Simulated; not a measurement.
# Band structure of MoTe₂, by element

MoTe₂, hexagonal, space group P6₃/mmc (No. 194); a = 3.518 Å and c = 13.974 Å. Calculated with the PBE functional (a plane-wave cutoff of 420 eV and 12 × 12 × 4 k-points). The size of the dots shows how much of each state lies on each element, as shares of the weight projected on atoms.

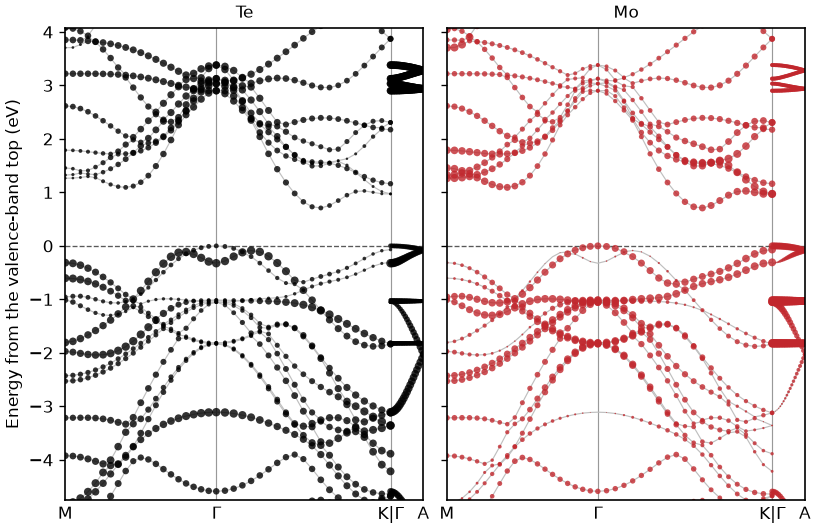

At the valence-band top, at Γ, 68 % of the weight lies on Mo and 32 % on Te. At the conduction-band bottom, between K and Γ (about 40 % of the way from K), 66 % of the weight lies on Mo and 34 % on Te. Along this path the valence-band top lies at Γ and the conduction-band bottom between K and Γ (about 40 % of the way from K). That makes an indirect gap of 0.71 eV. Vertical transitions start at 1.04 eV, at K. The run leaves out spin–orbit coupling, which for Te splits and shifts bands noticeably.

The run (SCF and bands, PBE, Te2Mo, 6 atoms, k-mesh 12×12×4, cutoff 420 eV) took 11 s on 4 threads of Arm Neoverse V2, shared host.
